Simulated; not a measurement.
# Single-point calculation of C$_{2}$H$_{4}$OSi

System: C$_{2}$H$_{4}$OSi.
Method: RKS B3LYP-D4/def2-TZVPP.

The geometry comes from this level: PBE0-D4/def2-TZVP.

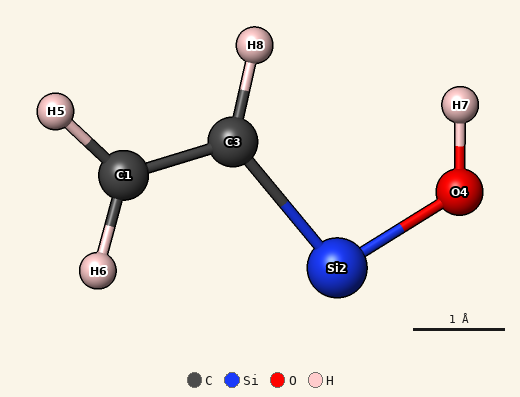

**Figure 1.** The structure as given in the input (ball-and-stick view, seen at a tilt; atoms are numbered from 1 in the order of the input). Bond lengths as drawn: C–C 1.34 Å, C–H 1.09 Å, C–Si 1.89 Å, H–O 0.96 Å and O–Si 1.66 Å.

**Results in brief**

```tsv
quantity	value
outcome	converged
total energy	−12066.2061 eV
mean-field energy	−12065.9537 eV
dispersion energy	−0.2524 eV
SCF solution under orbital rotations	stable
hardware	2 threads of Arm Neoverse V2, 23 GiB of memory available, shared host
wall time	2.3 s (CPU time 4.4 s)
peak memory	0.38 GiB
```

**The input**
```yaml
crystal:
  periodic: [false, false, false]
  atoms:
    - {symbol: C, position_ang: [-1.199590, 0.916165, 0.328847]}
    - {symbol: Si, position_ang: [0.068017, -0.316893, -1.784506]}
    - {symbol: C, position_ang: [-0.079822, 0.263932, 0.004377]}
    - {symbol: O, position_ang: [1.550188, -1.054885, -1.788727]}
    - {symbol: H, position_ang: [-1.403717, 1.301073, 1.325011]}
    - {symbol: H, position_ang: [-1.975588, 1.093283, -0.414949]}
    - {symbol: H, position_ang: [2.065495, -1.080815, -0.977668]}
    - {symbol: H, position_ang: [0.669891, 0.110123, 0.783923]}
basis:
  gaussian: {orbitals: def2-TZVPP}
hamiltonian: {xc: {name: B3LYP}, dispersion: d4}
```

Run as:
```bash
dft run in.yaml --threads 2 --pin off --events-out ev --progress --plain --max-ram 4352MiB
```

**Output**
```
Functional definition: B3LYP
  name "B3LYP"
  cite "Stephens, Devlin, Chabalowski & Frisch, J. Phys. Chem. 98, 11623 (1994) doi:10.1021/j100096a001"
  cite "Becke, Phys. Rev. A 38, 3098 (1988) doi:10.1103/PhysRevA.38.3098"
  cite "Lee, Yang & Parr, Phys. Rev. B 37, 785 (1988) doi:10.1103/PhysRevB.37.785"
  cite "Vosko, Wilk & Nusair, Can. J. Phys. 58, 1200 (1980) doi:10.1139/p80-159"
  parameter a0 = 0.2
  parameter ax = 0.72
  parameter ac = 0.81
  exchange = (1 - a0 - ax)*slater_x + ax*b88_x + a0*exact_x
  correlation = (1 - ac)*vwn_rpa_c + ac*lyp_c
1038 factors; their error is unknown
mean field evaluation 1: about -12054.4370 eV, gradient 7.6e1 eV
mean field evaluation 2: about -12034.5800 eV, gradient 1.2e2 eV
mean field evaluation 4: about -12065.7894 eV, gradient 8.2e0 eV
mean field evaluation 8: about -12065.9434 eV, gradient 3.6e-2 eV
mean field evaluation 16: about -12065.9535 eV, gradient 2.9e-5 eV
mean field -12065.95348766 eV, -443.4156120745 hartree, gradient 2.9e-5 eV, S^2 0.000000; 0 other end points of the search recorded, 0 dependent functions left out
reference -12065.95372744 eV, -443.4156208861 hartree; 19, 19 occupied and 172, 172 virtual orbitals, 1038 factors
Total energy: -12066.20612124 eV, -443.4248961873 hartree
```
